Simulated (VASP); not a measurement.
# YCrO₄: which moments are parallel?

YCrO₄ (space group I4₁/amd, No. 141). Collinear spins, PBE+U in VASP. Red arrows stand for moments up, blue ones for moments down; the arrows' direction in space is only a way to draw them. Other atoms are drawn small. Thin lines mark a cell that repeats in the calculation.

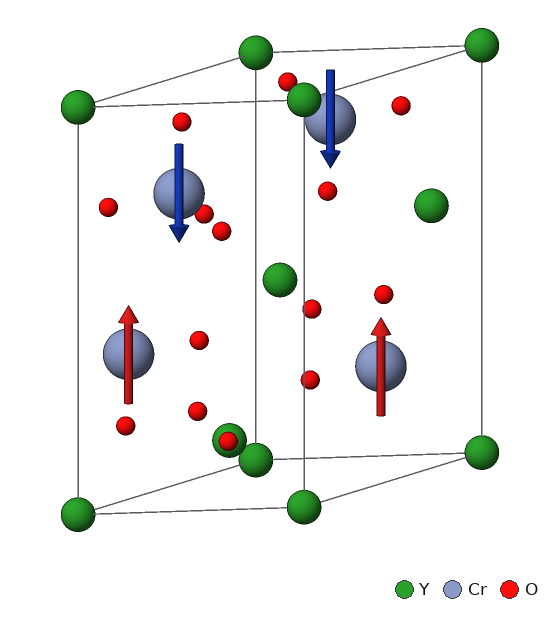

The Cr atoms carry 0.97 μB each, as VASP attributes them to the atoms. Counted once each, as many moments point up as down, so the order is antiferromagnetic. Seen from any one Cr atom, of the 4 Cr at 3.88 Å, 3 are parallel and 1 antiparallel; of the 4 Cr at 5.88 Å, 1 is parallel and 3 antiparallel; of the 8 Cr at 5.92 Å, 4 are parallel and 4 antiparallel. Whether this order is the lowest in energy takes runs of other orders to tell.

Cost of the run (VASP, SCF, PBE+U, spin-polarised, YCrO4, 24 atoms, k-mesh 6×3×6, cutoff 480 eV): 7.4 min of wall time on 4 MPI ranks of Intel Xeon 6975P-C (Granite Rapids), shared host.
